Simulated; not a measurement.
# Ag: substituted relatives, part 2 of 4

Aim: put other elements on the sites of Ag (Ag → Li; Ag → K), relax each crystal within the symmetry of the start, and see how size, gap and stability follow.

DFT PBE, scalar-relativistic, plane waves, PAW. The steps go on from the part before.

### 5 The relaxation (Li)

File input.yaml:

```yaml
crystal:
  lattice:
    - [3.040598301, 0.0, 0.0]
    - [-1.5202991505, 2.6332353714, 0.0]
    - [0.0, 0.0, 9.8585371047]
  atoms:
    - { symbol: Li, position: [0.0, 0.0, 0.0] }
    - { symbol: Li, position: [0.0, 0.0, 0.5] }
    - { symbol: Li, position: [0.3333333333, 0.6666666667, 0.25] }
    - { symbol: Li, position: [0.6666666667, 0.3333333333, 0.75] }
basis:
  ecutwfc: 420
kpoints:
  mp_grid: { grid: [18, 18, 4] }
hamiltonian:
  xc: pbe
scf:
  occupations: { method: gaussian, width: 0.1 }
output:
  forces: true
  stress: true
  eigenvalues: true
  write_density: true
  write_potential: true
  elf: true
  volumetric_format: npy
relax:
  adjacent_minimum: "off"
  f_tol: 0.01
  max_steps: 60
  cell: { stress_tol: 0.1 }
```

Started as:

```console
> dft run input.yaml --threads 1 --pin off --max-ram 2560MiB --backend cpu --events-out ev --progress --plain --runs-dir out
```

What it wrote:

```text
Warning: RAYON_NUM_THREADS=1 ignored (pool sized by the plan → 1); use --threads N
Engine: dft, x86_64-unknown-linux-gnu
Pseudopotentials: kind: paw
Pseudopotential: Li, paw, valence charge 3, recommended cutoff 420 eV (normal), Li.paw
Functional definition: PBE
  parameter kappa = 0.804
  parameter beta = 0.06672455060314922
  exchange = pbe_x(kappa = kappa, mu = beta*pi^2/3)
  correlation = pbe_c(beta = beta)
Crystal: 4 atoms, lattice volume = 78.933 Å³
Basis set: ecut = 420 eV, 1557 PW (Γ), exchange–correlation on 48×48×144 points (8 copies of the dense FFT grid, shifted against one another)
Bands: 10, of which v1, the nominal top of the filled ones, is band 6 counted from 1 (5 counted from 0)
Symmetry: 24 space group operations
Space group: P63/mmc (ITA 194), of the structure as read, at distance tolerance 4.3e-5 Å
k-points: 111 of 1296
Non-local potential: Li, projectors of the file, l = 0: 3, l = 1: 2, l = 2: 1
PAW form: soft (Blöchl's): semilocal exchange-correlation on the pseudo side does not see the compensation charge
PAW one-centre angular grid: Li, 110 points (default); XC on 64 Gauss nodes
Initial density: superposition of atomic densities (neutral atoms: chi_scale 0, normalization atom), corrected by the library's trained network
Initial wavefunctions: pseudopotential atomic-orbital guess
Functional: x = pbe(κ = 0.804, μ = 0.2195149727645171), c = pbe(β = 0.06672455060314922)
SCF iter   1: F=—  HF=-818.755320 eV  |F-HF|=—  |Δ(HF+E_count)|=         —  Δρ=1.93e-4  dr2=7.61e-5  ethr=1.77e-3  ⟨swp⟩=4.1  Hψ=6068  notcnv=0
preconditioner: auto → none  [metal: Δε(μ)=0.037 eV  Ē_g=4.158 eV  σ=0.100 eV  W_gap=0.20  n_scr=6 (ndim 8)  ℏωp=8.4 eV  f_vac=0.000  D(μ)=2.12/eV (n_scr^D=6)  sad-step TF]
SCF iter   2: F=—  HF=-818.755076 eV  |F-HF|=—  |Δ(HF+E_count)|=   2.43e-4  Δρ=1.25e-4  dr2=3.43e-5  ethr=6.34e-7  ⟨swp⟩=2.2  Hψ=2504  notcnv=0
SCF iter   3: F=—  HF=-818.755072 eV  |F-HF|=—  |Δ(HF+E_count)|=   4.13e-6  Δρ=2.56e-5  dr2=1.17e-6  ethr=2.86e-7  ⟨swp⟩=1.8  Hψ=1232  notcnv=0
iter 4 did not close the SCF: its close was put off for the readings that it lacked (scf_convergence_deferred on its scf_iter line)
SCF iter   4: F=-818.755072 eV  HF=-818.755072 eV  |F-HF|=3.34e-8  |Δ(HF+E_count)|=   5.26e-7  Δρ=7.08e-6  dr2=3.83e-8  ethr=9.77e-9  ⟨swp⟩=1.8  Hψ=1255  notcnv=0
iter 5 did not close the SCF: its close was put off for the readings that it lacked (scf_convergence_deferred on its scf_iter line)
SCF iter   5: F=-818.755072 eV  HF=-818.755072 eV  |F-HF|=2.49e-9  |Δ(HF+E_count)|=   2.52e-8  Δρ=1.43e-6  dr2=3.40e-9  ethr=3.19e-10  ⟨swp⟩=2.6  Hψ=1798  notcnv=0
SCF iter   6: F=-818.755072 eV  HF=-818.755072 eV  |F-HF|=9.66e-12  |Δ(HF+E_count)|=   1.30e-9  Δρ=1.49e-7  dr2=1.05e-11  ethr=2.83e-11  ⟨swp⟩=3.6  Hψ=4652  notcnv=0
SCF 1 converged in 6 iterations: F = -818.755072 eV  dr2 = 1.05e-11
relax step   1: F+E_penalty+E_count = -818.75507172 eV  Δ(F+E_penalty+E_count) = +0.000e0 eV  max|allowed force component| = 3.216e-18 eV/Å  Δτ_max = 0.0000 Å  P = +0.345 GPa  Ω = 78.933 Å³  (6 SCF iters, accepted)
Crystal: 4 atoms, lattice volume = 80.131 Å³
Basis set: ecut = 420 eV, 1569 PW (Γ), exchange–correlation on 48×48×144 points (8 copies of the dense FFT grid, shifted against one another)
Initial density: handed on by an earlier stage of this run
Initial wavefunctions: those handed on with the density
iter 1 solved again at ethr=1.12e-7 eV; its pass at ethr=3.10e-3 eV (dr2=1.35e-5 eV) is discarded
SCF iter   1: F=—  HF=-818.757315 eV  |F-HF|=—  |Δ(HF+E_count)|=         —  Δρ=1.06e-4  dr2=1.16e-5  ethr=1.12e-7  ⟨swp⟩=2.2  Hψ=8762  notcnv=0
preconditioner: auto → none  [metal: Δε(μ)=0.015 eV  Ē_g=4.119 eV  σ=0.100 eV  W_gap=0.09  n_scr=6 (ndim 8)  ℏωp=8.3 eV  f_vac=0.000  D(μ)=2.12/eV (n_scr^D=6)]
SCF iter   2: F=—  HF=-818.757302 eV  |F-HF|=—  |Δ(HF+E_count)|=   1.32e-5  Δρ=5.40e-5  dr2=2.99e-6  ethr=9.71e-8  ⟨swp⟩=1.0  Hψ=1110  notcnv=0
SCF iter   3: F=-818.757298 eV  HF=-818.757298 eV  |F-HF|=5.15e-9  |Δ(HF+E_count)|=   3.69e-6  Δρ=1.93e-6  dr2=8.46e-9  ethr=3.33e-9  ⟨swp⟩=4.1  Hψ=5445  notcnv=0
SCF 2 converged in 3 iterations: F = -818.757298 eV  dr2 = 8.46e-9
relax step   2: F+E_penalty+E_count = -818.75729843 eV  Δ(F+E_penalty+E_count) = -2.227e-3 eV  max|allowed force component| = 1.937e-17 eV/Å  Δτ_max = 0.0000 Å  P = +0.125 GPa  Ω = 80.131 Å³  energy of the carried Pulay correction = -8.340e-6 eV  (3 SCF iters, dr2 threshold 4.00e-7 eV, accepted)
Crystal: 4 atoms, lattice volume = 80.882 Å³
iter 1 solved again at ethr=7.19e-8 eV; its pass at ethr=3.10e-3 eV (dr2=8.63e-6 eV) is discarded
SCF iter   1: F=—  HF=-818.757832 eV  |F-HF|=—  |Δ(HF+E_count)|=         —  Δρ=8.09e-5  dr2=7.13e-6  ethr=7.19e-8  ⟨swp⟩=2.5  Hψ=8811  notcnv=0
preconditioner: auto → none  [metal: Δε(μ)=0.003 eV  Ē_g=4.093 eV  σ=0.100 eV  W_gap=0.02  n_scr=6 (ndim 8)  ℏωp=8.3 eV  f_vac=0.000  D(μ)=2.11/eV (n_scr^D=6)]
SCF iter   2: F=—  HF=-818.757823 eV  |F-HF|=—  |Δ(HF+E_count)|=   9.11e-6  Δρ=4.18e-5  dr2=1.88e-6  ethr=5.94e-8  ⟨swp⟩=1.0  Hψ=1110  notcnv=0
SCF iter   3: F=-818.757822 eV  HF=-818.757822 eV  |F-HF|=1.88e-8  |Δ(HF+E_count)|=   1.04e-6  Δρ=2.69e-6  dr2=2.81e-8  ethr=1.30e-9  ⟨swp⟩=4.1  Hψ=5443  notcnv=0
SCF 3 converged in 3 iterations: F = -818.757822 eV  dr2 = 2.81e-8
relax step   3: F+E_penalty+E_count = -818.75782189 eV  Δ(F+E_penalty+E_count) = -5.235e-4 eV  max|allowed force component| = 4.713e-17 eV/Å  Δτ_max = 0.0000 Å  P = -0.007 GPa  Ω = 80.882 Å³  energy of the carried Pulay correction = -1.344e-5 eV  (3 SCF iters, dr2 threshold 1.56e-7 eV, accepted)
Initial wavefunctions: pseudopotential atomic-orbital guess (no wavefunctions were taken with the density)
iter 1 solved again at ethr=9.88e-10 eV; its pass at ethr=3.10e-3 eV (dr2=1.19e-7 eV) is discarded
SCF iter   1: F=—  HF=-818.757824 eV  |F-HF|=—  |Δ(HF+E_count)|=         —  Δρ=5.99e-5  dr2=8.73e-8  ethr=9.88e-10  ⟨swp⟩=3.6  Hψ=9730  notcnv=0
preconditioner: auto → none  [metal: Δε(μ)=0.003 eV  Ē_g=4.092 eV  σ=0.100 eV  W_gap=0.02  n_scr=6 (ndim 8)  ℏωp=8.3 eV  f_vac=0.000  D(μ)=2.11/eV (n_scr^D=6)]
SCF iter   2: F=—  HF=-818.757829 eV  |F-HF|=—  |Δ(HF+E_count)|=   5.07e-6  Δρ=2.99e-5  dr2=1.61e-8  ethr=7.27e-10  ⟨swp⟩=2.0  Hψ=1796  notcnv=0
SCF iter   3: F=—  HF=-818.757832 eV  |F-HF|=—  |Δ(HF+E_count)|=   3.05e-6  Δρ=8.40e-6  dr2=3.02e-9  ethr=1.34e-10  ⟨swp⟩=2.6  Hψ=1778  notcnv=0
SCF iter   4: F=-818.757833 eV  HF=-818.757833 eV  |F-HF|=5.95e-11  |Δ(HF+E_count)|=   2.60e-7  Δρ=2.45e-7  dr2=1.99e-11  ethr=1.33e-12  ⟨swp⟩=3.1  Hψ=4734  notcnv=0
SCF 4 converged in 4 iterations: F = -818.757833 eV  dr2 = 1.99e-11
relax step   4: F+E_penalty+E_count = -818.75783268 eV  Δ(F+E_penalty+E_count) = -1.079e-5 eV  max|allowed force component| = 4.684e-17 eV/Å  Δτ_max = 0.0000 Å  P = -0.007 GPa  Ω = 80.882 Å³  stress off target by 2.38e-2 GPa  SCF on the basis re-selected at this cell (its energy is not comparable with the rows above)  (4 SCF iters)
basis re-selected at this cell: Δ(F+E_penalty+E_count) = -1.079e-5 eV, ΔP = -0.000 GPa vs the last step (what re-selecting the basis moved, of the pressure what is left beyond the Pulay correction that the steps carried, after the strain that the cell walked since its last selection, with what the two solves' SCF thresholds leave and, on support functions, any second-order correction that the steps lacked; it is no measure of the basis error at this ecutwfc). This SCF's stress stands 2.38e-2 GPa from its target on what of the cell is left free (relax.cell.stress_tol is 1.00e-1 GPa) and its largest allowed force component is 4.68e-17 eV/Å (relax.f_tol is 1.00e-2 eV/Å): within both
SCF converged after 4 iterations
Free energy (F): -818.757833 eV
Harris-Foulkes:  -818.757833 eV  (|F-HF|=5.95e-11)
Internal energy: -818.747295 eV  (E = F + TS)
E sigma→0 (E₀):  -818.752564 eV
Entropy (-TS):   -0.010538 eV (-2.634 meV/atom)
Fermi energy:    1.032538 eV
--- Per-component energies (eV) ---
  E_band       = -365.138213
  E_kinetic    = 84.846620
  E_local      = -528.397835  (includes V_loc(G=0)·N_el)
  E_nonlocal   = -132.974470
  E_hartree    = 156.895546
  E_xc         = -40.286518
  E_vxc        = -51.859842  (∫ρ·V_xc dr)
  E_paw        = -84.047088  (= ΣΔE_a)
  E_vpaw       = -50.543789  (= ΣTr[D̂ρ^β])
  E_aug_tail   = 0.000038  (compensation charges beyond the density's cutoff)
  E_ewald      = -274.783588
  E_smearing   = -0.010538  (= −TS)
  E_closure    = 0.000000  (closes the sum)
  Σ components = -818.757833   (vs F -818.757833, Δ=0.00e0)
--- Forces (eV/Å), atoms counted from 1 ---
  atom   1  Li     0.00000000     0.00000000     0.00000000
  atom   2  Li     0.00000000     0.00000000     0.00000000
  atom   3  Li    -0.00000000     0.00000000     0.00000000
  atom   4  Li     0.00000000    -0.00000000    -0.00000000
  max |Σ_I F_I| component: 2.31e-18 eV/Å
--- Stress (GPa, compression-positive) ---
       -0.022205      -0.000000       0.000000
       -0.000000      -0.022205       0.000000
        0.000000       0.000000       0.023831
  P = ⅓ Tr σ = -0.0069 GPa (-0.069 kbar)
--- Band table (eV; the first three rows and the last of 111) ---
  k-point 0: bands = ["-45.4794", "-45.4709", "-45.4700", "-45.4615", "-2.5461", "-1.4363", "-1.4357", "0.9877", "3.9070", "8.9371"]
  k-point 1: bands = ["-45.4787", "-45.4739", "-45.4670", "-45.4622", "-2.4765", "-1.9202", "-0.8231", "0.6119", "4.4490", "7.2000"]
  k-point 2: bands = ["-45.4768", "-45.4768", "-45.4641", "-45.4641", "-2.2678", "-2.2678", "-0.1083", "-0.1083", "5.6658", "5.6658"]
  k-point 110: bands = ["-45.4572", "-45.4572", "-45.4562", "-45.4562", "2.6006", "2.6006", "3.2431", "3.2431", "3.5098", "3.5098"]
--- Relaxed structure (3 steps of the walk, 3 accepted, 1 SCFs on fresh bases) ---
  F+E_penalty+E_count = -818.75783268 eV   max|allowed force component| = 4.684e-17 eV/Å   (the final SCF, on the basis selected at the relaxed cell)
  cell:  # Å, volume = 80.8818 Å³
    - [3.052896647427368, 0.0, -9.100974001525813e-35]
    - [-1.526448323713684, 2.643886051800446, 9.982810596764507e-19]
    - [-5.901620733848973e-34, 3.7374520237298496e-18, 10.020646005464453]
  atoms:
    - { symbol: Li, position: [-8.35680665187341e-35, 6.247315293982141e-35, 2.0349642184203274e-37] }
    - { symbol: Li, position: [4.81482486096809e-35, 1.925929944387236e-34, 0.49999999999999994] }
    - { symbol: Li, position: [0.33333333333333326, 0.6666666666666666, 0.24999999999999997] }
    - { symbol: Li, position: [0.6666666666666669, 0.3333333333333333, 0.7499999999999999] }
```

It took 20 s on 1 thread of AMD EPYC 7R43 (Zen 3), shared host; peak memory 0.43 GiB.

The steps of the relaxation:

```csv
step,E - E(step 1) (eV/cell),largest force component (eV/Å),pressure (GPa),volume (Å³)
1,0.0000,0.0000,0.35,78.93
2,-0.0022,0.0000,0.12,80.13
3,-0.0027,0.0000,-0.01,80.88
4,-0.0028,0.0000,-0.01,80.88
```

Step 1 is the start. Step 4 repeats the geometry before it on a plane-wave basis chosen anew for that cell, so its energy need not be comparable with the rows above.

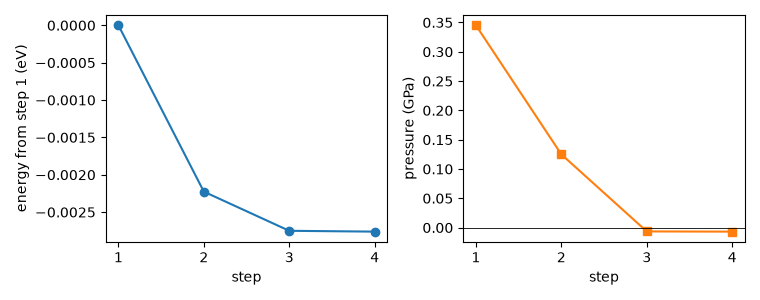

Energy and pressure along the relaxation.

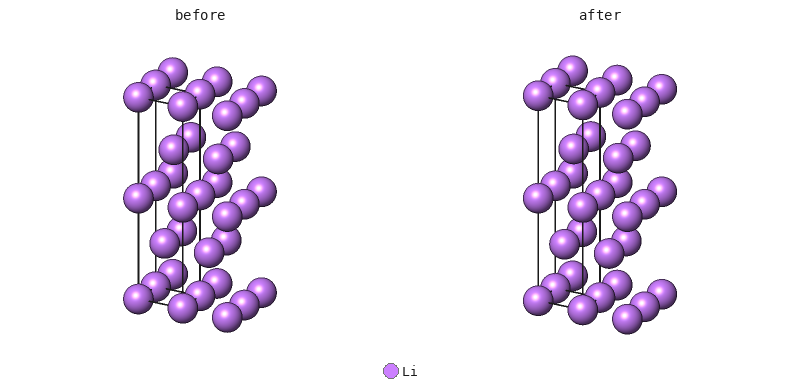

The structure before (left) and after (right) the relaxation, drawn at the same scale.

|  | before | after | change |
| --- | --- | --- | --- |
| a (Å) | 3.041 | 3.053 | +0.4 % |
| b (Å) | 3.041 | 3.053 | +0.4 % |
| c (Å) | 9.859 | 10.021 | +1.6 % |
| volume (Å³/atom) | 19.73 | 20.22 | +2.5 % |
| shortest distance (Å) | 3.026 | 3.053 | +0.9 % |
| space group (0.01 Å) | P6_3/mmc | P6_3/mmc | same |

Forces and stress were held to the start's 24 operations: a distortion of lower symmetry was not tested.

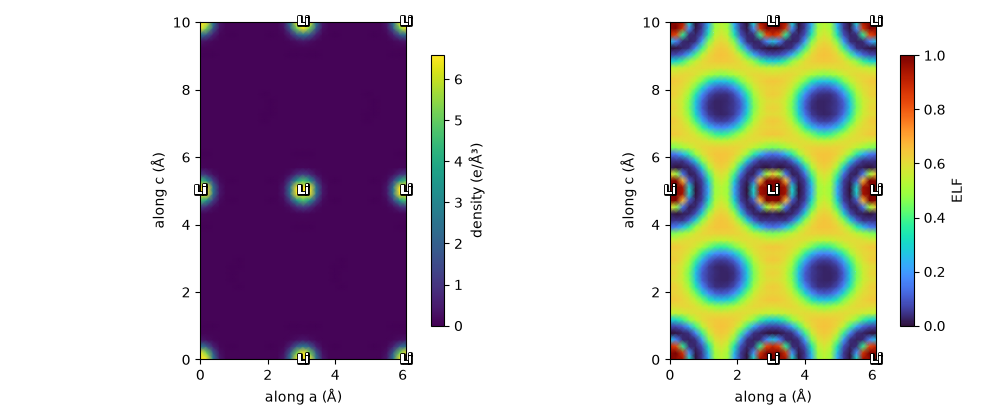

Density (left) and ELF (right) in a lattice plane of the grid's cell (edges 3.05 and 10.02 Å, at 0.000 of the third edge), which holds Li. Only atoms in the plane are labelled; the density scale stops at 6.58 e/Å³. Both are smooth fields of the valence electrons: close to the nuclei they are not physical.

The highest ELF values outside the cores: 0.71 between the atoms, 2.0 Å from Li; 0.64 beside Li, off the lines to its neighbours, 1.7 Å from Li.

### 6 Changed: dispersion d3bjatm

File input.yaml:

```yaml
crystal:
  lattice:
    - [3.0528966474, 0.0, 0.0]
    - [-1.5264483237, 2.6438860518, 0.0]
    - [0.0, 0.0, 10.0206460055]
  atoms:
    - { symbol: Li, position: [0.0, 0.0, 0.0] }
    - { symbol: Li, position: [0.0, 0.0, 0.5] }
    - { symbol: Li, position: [0.3333333333, 0.6666666667, 0.25] }
    - { symbol: Li, position: [0.6666666667, 0.3333333333, 0.75] }
basis:
  ecutwfc: 420
kpoints:
  mp_grid: { grid: [18, 18, 4] }
hamiltonian:
  xc: pbe
  dispersion: d3bjatm
scf:
  occupations: { method: gaussian, width: 0.1 }
output:
  forces: true
  eigenvalues: true
  stress: true
```

Started as:

```console
> dft run input.yaml --threads 1 --pin off --max-ram 2560MiB --backend cpu --events-out ev --progress --plain --runs-dir out
```

What it wrote, cut to the lines that bear on the results:

```text
Warning: RAYON_NUM_THREADS=1 ignored (pool sized by the plan → 1); use --threads N
[...]
[... 3 set-up lines as earlier in the session ...]
[...]
Crystal: 4 atoms, lattice volume = 80.882 Å³
Basis set: ecut = 420 eV, 1569 PW (Γ), exchange–correlation on 48×48×144 points (8 copies of the dense FFT grid, shifted against one another)
[...]
  atom   3  Li     0.00000000     0.00000000    -0.00000000
  atom   4  Li     0.00000000    -0.00000000     0.00000000
[...]
--- Stress (GPa, compression-positive) ---
       -1.253279       0.000000      -0.000000
        0.000000      -1.253279      -0.000000
       -0.000000      -0.000000      -1.204502
  P = ⅓ Tr σ = -1.2370 GPa (-12.370 kbar)
--- Band table (eV; the first three rows and the last of 111) ---
  k-point 0: bands = ["-45.4794", "-45.4709", "-45.4700", "-45.4615", "-2.5461", "-1.4363", "-1.4357", "0.9877", "3.9070", "8.9371"]
[...]
```

Wall time 4.6 s (1 thread of AMD EPYC 7R43 (Zen 3), shared host); peak memory 0.4 GiB.

| run | ending | energy change | pressure (GPa) | gap (eV) | force (eV/Å) | cycles | time |
| --- | --- | --- | --- | --- | --- | --- | --- |
| step 5 | converged | 0 | 0.0 | 0.00 | 0.00 | - | 20 s |
| variant | converged | -162.6 meV/atom (offset of the dispersion model) | -1.2 | 0.00 | 0.00 | 6 | 4.6 s |

Changing the dispersion term moves the energy by -162.6 meV/atom, and the pressure goes from 0.0 to -1.2 GPa. The dispersion term adds attraction between atoms and pulls the pressure down.

### 7 Ag → K: the starting cell

K starts from the relaxed positions of Ag, with all lengths scaled by 1.265, a guess from tabulated radii.

### 8 Probe: one point at the start (K)

File input.yaml:

```yaml
crystal:
  lattice:
    - [3.7109792556, 0.0, 0.0]
    - [-1.8554896278, 3.2138023083, 0.0]
    - [0.0, 0.0, 12.1191503019]
  atoms:
    - { symbol: K, position: [0.0, 0.0, 0.0] }
    - { symbol: K, position: [0.0, 0.0, 0.5] }
    - { symbol: K, position: [0.3333333333, 0.6666666667, 0.25] }
    - { symbol: K, position: [0.6666666667, 0.3333333333, 0.75] }
basis:
  ecutwfc: 420
kpoints:
  mp_grid: { grid: [6, 6, 2] }
hamiltonian:
  xc: pbe
scf:
  occupations: { method: gaussian, width: 0.1 }
output:
  forces: true
  stress: true
  eigenvalues: true
```

Started as:

```console
> dft run input.yaml --threads 1 --pin off --max-ram 2560MiB --backend cpu --events-out ev --progress --plain --runs-dir out
```

What it wrote, cut to the lines that bear on the results:

```text
Warning: RAYON_NUM_THREADS=1 ignored (pool sized by the plan → 1); use --threads N
[...]
[... 1 set-up line as earlier in the session ...]
Pseudopotential: K, paw, valence charge 9, recommended cutoff 420 eV (normal), K.paw
[... 1 set-up line as earlier in the session ...]
[...]
Crystal: 4 atoms, lattice volume = 144.537 Å³
Basis set: ecut = 420 eV, 2837 PW (Γ), exchange–correlation on 50×50×180 points (8 copies of the dense FFT grid, shifted against one another)
[...]
  atom   1  K      0.00000000     0.00000000     0.00000000
  atom   2  K     -0.00000000    -0.00000000     0.00000000
  atom   3  K     -0.00000000     0.00000000     0.00000000
  atom   4  K     -0.00000000    -0.00000000     0.00000000
[...]
--- Stress (GPa, compression-positive) ---
        9.926471       0.000000       0.000000
        0.000000       9.926471       0.000000
        0.000000       0.000000       9.266132
  P = ⅓ Tr σ = 9.7064 GPa (97.064 kbar)
--- Band table (eV; the first three rows and the last of 14) ---
[... band rows left out ...]
[...]
```

Run time: 2.4 s. Hardware: 1 thread of AMD EPYC 7R43 (Zen 3), shared host; peak memory 0.41 GiB.

The probe gives pressure 9.7 GPa, largest force 0.00 eV/Å, gap on this mesh none (metal). With stress or forces this large, a rough relaxation on a coarse mesh goes ahead of the careful one.

[end of part 2 of 4]
